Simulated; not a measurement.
# Phonons of CaHg under compression and expansion

CaHg, cubic, space group Pm3̄m (No. 221), a = 3.718 Å. Phonons computed with PBEsol in the unnamed code at this volume V and at 0.97 and 1.03 V.

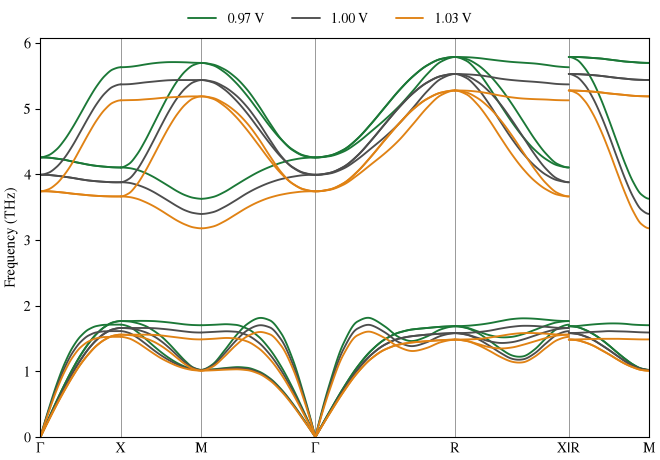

From 97 to 103 % of the volume the highest frequency goes from 5.79 THz to 5.28 THz. Every branch softens as the crystal expands.

Whether CaHg takes this structure at room conditions isn't tested here.

Measured cost of this study's runs, whether or not they are used above (unnamed code, PBEsol, CaHg, 2 atoms, cutoff 420 eV), all on 4 threads of Arm Neoverse N1, shared host:

| run | k-mesh | q-mesh | runs | wall time |
| --- | --- | --- | --- | --- |
| SCF | 6×6×6 | – | 1 | 0.94 s |
| cell relaxation | 12×12×12 | – | 2 | 5.2 to 8.9 s each |
| DFPT phonons | 12×12×12 | – | 1 | 25 s |
| DFPT phonons | 12×12×12 | 4×4×4 | 3 | 12 min each |
| SCF | 12×12×12 | – | 2 | 2.5 to 2.8 s each |
